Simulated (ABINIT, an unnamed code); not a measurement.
## Converging GW for MgB2C2 (Pnnm) in ABINIT

Wanted: a converged G0W0 gap of MgB2C2 (Pnnm), or an estimate of the limit.

Method: PBEsol and many-body steps on it, plane waves, in ABINIT 10.8.3.

### Step 1. The structure

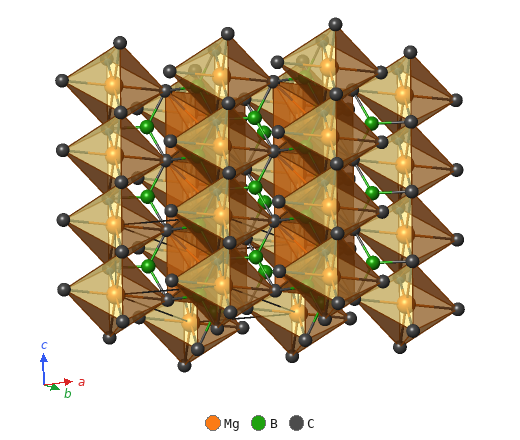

Start, viewed slightly off an axis; magnesium orange, boron green, carbon dark grey. 2×1×3 cells are drawn. Some periodic images of atoms are drawn too.

The cell and positions are those that the Materials Project relaxed with its own functionals (PBE, PBE+U or r2SCAN), kept fixed.

### Step 2. Empty states on the mesh, 4×2×4 mesh, 254 bands

This step: ABINIT 10.8.3; DFT, PBEsol, plane waves, norm-conserving pseudopotentials.

The sums over transitions need many empty states on a uniform mesh; this step solves for them.

Input file run.abi:

```
acell 3*1.0 Angstrom
rprim 
  4.614773700000 0.000000000000 0.000000000000
  0.000000000000 7.178871410000 0.000000000000
  0.000000000000 0.000000000000 2.765296290000
ntypat 3
znucl 12 5 6
natom 10
typat 1 1 2 2 2 2 3 3 3 3
xred 
  0.500000000000 0.500000000000 0.500000000000
  0.000000000000 0.000000000000 0.000000000000
  0.883450940000 0.729625690000 0.500000000000
  0.116549060000 0.270374310000 0.500000000000
  0.616549060000 0.229625690000 0.000000000000
  0.383450940000 0.770374310000 0.000000000000
  0.785476000000 0.220340420000 0.500000000000
  0.214524000000 0.779659580000 0.500000000000
  0.714524000000 0.720340420000 0.000000000000
  0.285476000000 0.279659580000 0.000000000000
pp_dirpath "pseudos"
pseudos "Mg.upf, B.upf, C.upf"
ecut 38
ngkpt 4 2 4
nshiftk 1
shiftk 0 0 0
kptopt 1
chksymbreak 0
iscf -2
irdden 1
istwfk *1
nband 254
nbdbuf 22
tolwfr 1e-09
nstep 60
prtvol 0
indata_prefix "in"
outdata_prefix "out"
tmpdata_prefix "tmp"
```

On the command line:

```bash
> OMP_NUM_THREADS=1 mpirun -n 8 abinit run.abi > log
```

Numbers of over 12 decimals in the logs are rounded to 6 here.

What it wrote:

```text
.Version 10.8.3 of ABINIT. v10.8.2 released Aug 2026.

 Symmetries : space group Pn n m (# 58); Bravais oP (primitive ortho.)
[... echo of the input left out ...]
== DATASET  1 ==================================================================
-   mpi_nproc: 8, omp_nthreads: 1 (-1 if OMP is not activated)

--- !DatasetInfo
iteration_state: {dtset: 1, }
dimensions: {natom: 10, nkpt: 18, mband: 254, nsppol: 1, nspinor: 1, nspden: 1, mpw: 6956, }
cutoff_energies: {ecut:  38.0, pawecutdg:  -1.0, }
[...]
3.48027    3.49232    3.49782    3.50023    3.52705    3.53690    3.55015    3.56277
   3.57247    3.57726    3.57823    3.58772    3.59480    3.61828    3.62294    3.62499
   3.63604    3.64560    3.66024    3.66657    3.69588    3.71016
 prteigrs : prtvol=0 or 1, do not print more k-points.

== END DATASET(S) ==============================================================
================================================================================

 -outvars: echo values of variables after computation  --------
            nband         254
             nkpt          18
          spgroup          58
 [... the other variables as echoed above ...]

 Calculation completed.
```

It took 4.2 min on 8 MPI ranks of Arm Neoverse V2, shared host; peak memory 1.2 GiB.

Numbers from this step:

```
gap                                                           : 1.234 eV
k of the valence top                                          : 0, 0, 0
k of the conduction bottom                                    : 0, 0, 0.25
least direct gap                                              : 1.745 eV
k points computed                                             : 18
lowest point of the top converged band, above the valence top : 87.7420 eV
```

On this mesh the gap is 1.234 eV.

The density comes from a self-consistent run that is not shown.

### Step 3. Screening, 4×2×4 mesh, 50 bands, screening to 76.2 eV

The RPA dielectric matrix is built and inverted for each q.

This step: RPA screening on PBEsol, plane waves, norm-conserving pseudopotentials.

Changes to run.abi since step 2:

```diff
@@ -28,10 +28,11 @@
 chksymbreak 0
-iscf -2
-irdden 1
 istwfk *1
-nband 254
-nbdbuf 22
-tolwfr 1e-09
-nstep 60
-prtvol 0
+occopt 1
+irdwfk 1
+optdriver 3
+nband 50
+ecuteps 2.8
+inclvkb 2
+awtr 1
+symchi 1
 indata_prefix "in"
```

What it wrote:

```text
.Version 10.8.3 of ABINIT. v10.8.2 released Aug 2026.

 Symmetries : space group Pn n m (# 58); Bravais oP (primitive ortho.)
[... echo of the input left out ...]
== DATASET  1 ==================================================================
-   mpi_nproc: 8, omp_nthreads: 1 (-1 if OMP is not activated)

--- !DatasetInfo
iteration_state: {dtset: 1, }
dimensions: {natom: 10, nkpt: 18, mband: 50, nsppol: 1, nspinor: 1, nspden: 1, mpw: 6956, }
cutoff_energies: {ecut:  38.0, pawecutdg:  -1.0, }
electrons: {nelect:   4.80000000E+01, charge:   0.00000000E+00, occopt:   1.00000000E+00, tsmear:   1.00000000E-02, }

 SCREENING: Calculation of the susceptibility and dielectric matrices

 Based on a program developped by R.W. Godby, V. Olevano, G. Onida, and L. Reining.
 Incorporated in ABINIT by V. Olevano, G.-M. Rignanese, and M. Torrent.
.Using double precision arithmetic ; gwpc =  8

[... cell and pseudopotentials left out ...]
--------------------------------------------------------------------------------

 ==== K-mesh for the wavefunctions ====
 Number of points in the irreducible wedge :    18
[... list of points left out ...]
 Together with  8 symmetry operations and time-reversal symmetry
 yields    32 points in the full Brillouin Zone.

 ==== Q-mesh for the screening function ====
 Number of points in the irreducible wedge :    18
[... list of points left out ...]
 Together with  8 symmetry operations and time-reversal symmetry
 yields    32 points in the full Brillouin Zone.

 setmesh: FFT mesh size selected  =    32x   48x   20
          total number of points  =        30720

 vcoul_init : cutoff-mode = AUXILIARY_FUNCTION
 q-points for optical limit:   1
     1)      0.000010    0.000020    0.000030

- screening: taking advantage of time-reversal symmetry
- Maximum band index for partially occupied states nbvw = 24
- Remaining bands to be divided among processors   nbcw = 26
- Number of bands treated by each node ~3

 Number of electrons calculated from density =   48.0000; Expected =   48.0000
 average of density, n =  0.077642
 r_s =    1.4541
 omega_plasma =   26.8784 [eV]

 calculating chi0 at frequencies [eV] :
  1    0.000000E+00    0.000000E+00
  2    0.000000E+00    2.687842E+01

--------------------------------------------------------------------------------
  q-point number  1        q = ( 0.000000, 0.000000, 0.000000) [r.l.u.]
--------------------------------------------------------------------------------
[... chi0 elements left out ...]
 For q-point:  0.000010 0.000020 0.000030
  dielectric constant =   8.4683
  dielectric constant without local fields =   8.8945

  Average fulfillment of the sum rule on Im[epsilon] for q-point    1 :     28.04  [%]
[... wings left out ...]
  q-point number  2        q = ( 0.250000, 0.000000, 0.000000) [r.l.u.]
--------------------------------------------------------------------------------
[... chi0 elements left out ...]
  Average fulfillment of the sum rule on Im[epsilon] for q-point    2 :     44.05  [%]

 [... 16 further q-points ...]
```

It took 27 s on 8 MPI ranks; peak memory 3.1 GiB; 3.6 min of CPU time.

This step gave:

```yaml
eps_infinity_with_local_fields_on_this_mesh_along_the_program_s_q_direction: 8.468
the_same_without_local_fields: 8.895
plasma_frequency: 26.88 eV
plane_waves_in_the_screening_matrix: 139
```

Local fields lower ε∞ by 5 %. On a Γ-centred mesh this coarse the value itself is usually too large, while a short band sum pulls it down.

### Step 4. 50 bands, 76.2 eV

The self-energy is evaluated for the states that the input lists, and the levels follow from it, in one-shot runs by the linearised quasiparticle equation.

This step: G0W0 on PBEsol, plane waves, norm-conserving pseudopotentials.

Changes to run.abi since step 3:

```diff
@@ -31,8 +31,17 @@
 irdwfk 1
-optdriver 3
+optdriver 4
 nband 50
+gwcalctyp 0
+ecutsigx 38
+symsigma 1
+nkptgw 2
+kptgw 
+  0.0000000000 0.0000000000 0.0000000000
+  0.0000000000 0.0000000000 0.2500000000
+bdgw 
+  23 26
+  23 26
 ecuteps 2.8
-inclvkb 2
-awtr 1
-symchi 1
+irdscr 1
+ppmodel 1
 indata_prefix "in"
```

What it wrote:

```text
.Version 10.8.3 of ABINIT. v10.8.2 released Aug 2026.

 Symmetries : space group Pn n m (# 58); Bravais oP (primitive ortho.)
[... echo of the input left out ...]
== DATASET  1 ==================================================================
-   mpi_nproc: 8, omp_nthreads: 1 (-1 if OMP is not activated)

--- !DatasetInfo
iteration_state: {dtset: 1, }
dimensions: {natom: 10, nkpt: 18, mband: 50, nsppol: 1, nspinor: 1, nspden: 1, mpw: 6956, }
cutoff_energies: {ecut:  38.0, pawecutdg:  -1.0, }
electrons: {nelect:   4.80000000E+01, charge:   0.00000000E+00, occopt:   1.00000000E+00, tsmear:   1.00000000E-02, }

 SIGMA: Calculation of the GW corrections

 Based on a program developped by R.W. Godby, V. Olevano, G. Onida, and L. Reining.
 Incorporated in ABINIT by V. Olevano, G.-M. Rignanese, and M. Torrent.
.Using double precision arithmetic ; gwpc =  8

[... cell and pseudopotentials left out ...]
--------------------------------------------------------------------------------

 ==== K-mesh for the wavefunctions ====
 Number of points in the irreducible wedge :    18
[... list of points left out ...]
 Together with  8 symmetry operations and time-reversal symmetry
 yields    32 points in the full Brillouin Zone.

 ==== Q-mesh for screening function ====
 Number of points in the irreducible wedge :    18
[... list of points left out ...]
 Together with  8 symmetry operations and time-reversal symmetry
 yields    32 points in the full Brillouin Zone.

 vcoul_init : cutoff-mode = AUXILIARY_FUNCTION
 q-points for optical limit:   1
     1)      0.000010    0.000020    0.000030
 setmesh: FFT mesh size selected  =    54x   80x   30
          total number of points  =       129600

 Number of electrons calculated from density =   48.0000; Expected =   48.0000
 average of density, n =  0.077642
 r_s =    1.4541
 omega_plasma =   26.8784 [eV]

 === KS Band Gaps ===
  >>>> For spin  1
   Minimum direct gap =   1.7446 [eV], located at k-point      :   0.0000  0.0000  0.0000
   Fundamental gap    =   1.2341 [eV], Top of valence bands at :   0.0000  0.0000  0.0000
                                       Bottom of conduction at :   0.0000  0.0000  0.2500
 SIGMA fundamental parameters:
 PLASMON POLE MODEL  1
 number of plane-waves for SigmaX                 6911
 number of plane-waves for SigmaC and W            139
 number of plane-waves for wavefunctions          6911
 number of bands                                    50
 number of independent spin polarizations            1
 number of spinorial components                      1
 number of k-points in IBZ                          18
 number of q-points in IBZ                          18
 number of symmetry operations                       8
 number of k-points in BZ                           32
 number of q-points in BZ                           32
 number of frequencies for dSigma/dE                 9
 frequency step for dSigma/dE [eV]                0.25
 number of omega for Sigma on real axis              0
 max omega for Sigma on real axis  [eV]           0.00
 zcut for avoiding poles [eV]                     0.10

 EPSILON^-1 parameters (SCR file):
 dimension of the eps^-1 matrix on file            139
 dimension of the eps^-1 matrix used               139
 number of plane-waves for wavefunctions          6911
 number of bands                                    50
 number of q-points in IBZ                          18
 number of frequencies                               2
 number of real frequencies                          1
 number of imag frequencies                          1

 matrix elements of self-energy operator (all in [eV])

 Perturbative Calculation

--- !SelfEnergy_ee
iteration_state: {dtset: 1, }
kpoint     : [   0.000,    0.000,    0.000, ]
spin       : 1
KS_gap     :    1.745
QP_gap     :    2.385
Delta_QP_KS:    0.640
data: !SigmaeeData |
     Band     E0 <VxcDFT>   SigX SigC(E0)      Z dSigC/dE  Sig(E)    E-E0       E
       23   5.751 -15.502 -18.586   3.995   0.798  -0.254 -14.776   0.727   6.478
       24   5.991 -15.191 -17.607   3.347   0.801  -0.248 -14.445   0.746   6.738
       25   7.736 -12.767  -9.394  -1.656   0.807  -0.238 -11.381   1.386   9.122
       26   8.420 -10.419  -6.064  -2.989   0.823  -0.216  -9.295   1.124   9.543

--- !SelfEnergy_ee
iteration_state: {dtset: 1, }
kpoint     : [   0.000,    0.000,    0.250, ]
spin       : 1
KS_gap     :    2.156
QP_gap     :    2.798
Delta_QP_KS:    0.643
data: !SigmaeeData |
     Band     E0 <VxcDFT>   SigX SigC(E0)      Z dSigC/dE  Sig(E)    E-E0       E
       23   4.624 -13.522 -15.506   2.733   0.796  -0.256 -12.925   0.597   5.220
       24   5.070 -13.314 -14.947   2.441   0.797  -0.255 -12.670   0.643   5.713
       25   7.225 -11.062  -6.982  -2.493   0.811  -0.234  -9.775   1.286   8.511
       26   9.075 -12.182  -7.240  -2.963   0.801  -0.249 -10.597   1.584  10.660

== END DATASET(S) ==============================================================
================================================================================

 -outvars: echo values of variables after computation  --------
           etotal      0.0000000000E+00
            nband          50
             nkpt          18
          spgroup          58
 [... the other variables as echoed above ...]

 Calculation completed.
```

Run time: 5.1 s. Hardware: 8 MPI ranks; peak memory 1.7 GiB.

This step gave:

- G0W0 gap on the points computed: 1.773 eV
- starting gap on the mesh: 1.234 eV
- k of the valence top: 0, 0, 0
- k of the conduction bottom: 0, 0, 0.25
- Z at the valence top: 0.801
- Z at the conduction bottom: 0.811
- least direct G0W0 gap on the computed points: 2.384 eV

The gap on the mesh goes from 1.23 eV to 1.77 eV, a correction of +0.54 eV.

### Step 5. Screening, 4×2×4 mesh, 108 bands, screening to 141.5 eV

This step: RPA screening on PBEsol, plane waves, norm-conserving pseudopotentials.

Changes to run.abi since step 4:

```diff
@@ -31,17 +31,8 @@
 irdwfk 1
-optdriver 4
-nband 50
-gwcalctyp 0
-ecutsigx 38
-symsigma 1
-nkptgw 2
-kptgw 
-  0.0000000000 0.0000000000 0.0000000000
-  0.0000000000 0.0000000000 0.2500000000
-bdgw 
-  23 26
-  23 26
-ecuteps 2.8
-irdscr 1
-ppmodel 1
+optdriver 3
+nband 108
+ecuteps 5.2
+inclvkb 2
+awtr 1
+symchi 1
 indata_prefix "in"
```

What it wrote:

```text
.Version 10.8.3 of ABINIT. v10.8.2 released Aug 2026.

 Symmetries : space group Pn n m (# 58); Bravais oP (primitive ortho.)
[... echo of the input left out ...]
== DATASET  1 ==================================================================
-   mpi_nproc: 8, omp_nthreads: 1 (-1 if OMP is not activated)

--- !DatasetInfo
iteration_state: {dtset: 1, }
dimensions: {natom: 10, nkpt: 18, mband: 108, nsppol: 1, nspinor: 1, nspden: 1, mpw: 6956, }
cutoff_energies: {ecut:  38.0, pawecutdg:  -1.0, }
electrons: {nelect:   4.80000000E+01, charge:   0.00000000E+00, occopt:   1.00000000E+00, tsmear:   1.00000000E-02, }

 SCREENING: Calculation of the susceptibility and dielectric matrices

 Based on a program developped by R.W. Godby, V. Olevano, G. Onida, and L. Reining.
 Incorporated in ABINIT by V. Olevano, G.-M. Rignanese, and M. Torrent.
.Using double precision arithmetic ; gwpc =  8

[... cell and pseudopotentials left out ...]
--------------------------------------------------------------------------------

 ==== K-mesh for the wavefunctions ====
 Number of points in the irreducible wedge :    18
[... list of points left out ...]
 Together with  8 symmetry operations and time-reversal symmetry
 yields    32 points in the full Brillouin Zone.

 ==== Q-mesh for the screening function ====
 Number of points in the irreducible wedge :    18
[... list of points left out ...]
 Together with  8 symmetry operations and time-reversal symmetry
 yields    32 points in the full Brillouin Zone.

 setmesh: FFT mesh size selected  =    36x   54x   20
          total number of points  =        38880

 vcoul_init : cutoff-mode = AUXILIARY_FUNCTION
 q-points for optical limit:   1
     1)      0.000010    0.000020    0.000030

- screening: taking advantage of time-reversal symmetry
- Maximum band index for partially occupied states nbvw = 24
- Remaining bands to be divided among processors   nbcw = 84
- Number of bands treated by each node ~10

 Number of electrons calculated from density =   48.0000; Expected =   48.0000
 average of density, n =  0.077642
 r_s =    1.4541
 omega_plasma =   26.8784 [eV]

 calculating chi0 at frequencies [eV] :
  1    0.000000E+00    0.000000E+00
  2    0.000000E+00    2.687842E+01

--------------------------------------------------------------------------------
  q-point number  1        q = ( 0.000000, 0.000000, 0.000000) [r.l.u.]
--------------------------------------------------------------------------------
[... chi0 elements left out ...]
 For q-point:  0.000010 0.000020 0.000030
  dielectric constant =   8.4023
  dielectric constant without local fields =   8.9650

  Average fulfillment of the sum rule on Im[epsilon] for q-point    1 :     52.89  [%]
[... wings left out ...]
  q-point number  2        q = ( 0.250000, 0.000000, 0.000000) [r.l.u.]
--------------------------------------------------------------------------------
[... chi0 elements left out ...]
  Average fulfillment of the sum rule on Im[epsilon] for q-point    2 :     62.65  [%]

 [... 16 further q-points ...]
```

The job ended after 95 s (8 MPI ranks; peak memory 4.3 GiB).

This step gave:

* ε∞ with local fields, on this mesh, along the program's q direction: 8.402
* the same without local fields: 8.965
* plasma frequency: 26.88 eV
* plane waves in the screening matrix: 353

[end of part 1 of 2]

[Paths, hosts, dates, memory and timing lines, banners, echoed tables and standing remarks are left out of the program output.]

[Logs are printed without paths, hosts, clocks, repeated set-up lines and the standing remarks that a program may print on its own settings, such as how far it seeks lower states.]

[Runs of the session that timed out or met a known fault of the program may be left out.]

[Hosts, paths, dates, database ids (printed as entryN), source tags and the programs' standing remarks are cut or masked in the printed files.]

[G0W0 gaps are taken among the corrected bands and points alone; a level outside them can change the order at an edge.]

[Where the unnamed code stands beside ABINIT at settings called matched, ABINIT's density can come from a denser mesh and the files from another edition; pairs whose starting gaps differed by over 0.03 eV were left out, so agreement reads better than it is.]
